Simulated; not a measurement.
# PtTeSe: density of states by element and shell

PtTeSe (space group P3m1, No. 156), a = 3.908 Å and c = 5.342 Å. Calculated with the LDA functional (a plane-wave cutoff of 420 eV and 12 × 12 × 8 k-points); the density of states was taken on 18 × 18 × 10 k-points. Zero is the Fermi level.

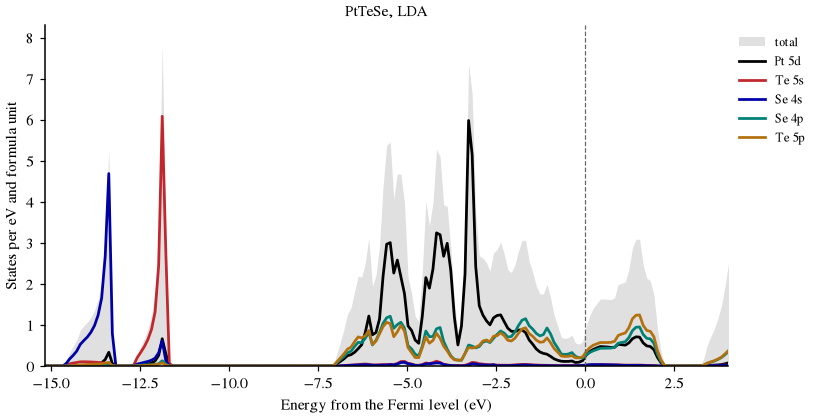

At the Fermi level lie 0.85 states per eV and formula unit, a mix of Te 5p (37 %), Se 4p (29 %) and Pt 5d (26 %). From the Fermi level filled states run without a break down to −7.0 eV; the lowest 1 eV of this range is a mix of Te 5p (31 %), Pt 5d (27 %) and Se 4p (26 %). The tallest filled peak in the plot stands near −11.9 eV and is mainly Te 5s (77 %).

Spin–orbit coupling is left out; with Pt and Te it would split and shift some states. The run says nothing on whether this crystal structure is the stable one.

The run (SCF, fields at the nuclei and DOS, LDA, TePtSe, 3 atoms, k-mesh 12×12×8, cutoff 420 eV, dense mesh 18×18×10) took 96 s on 2 threads of AMD EPYC 7R43 (Zen 3), shared host.
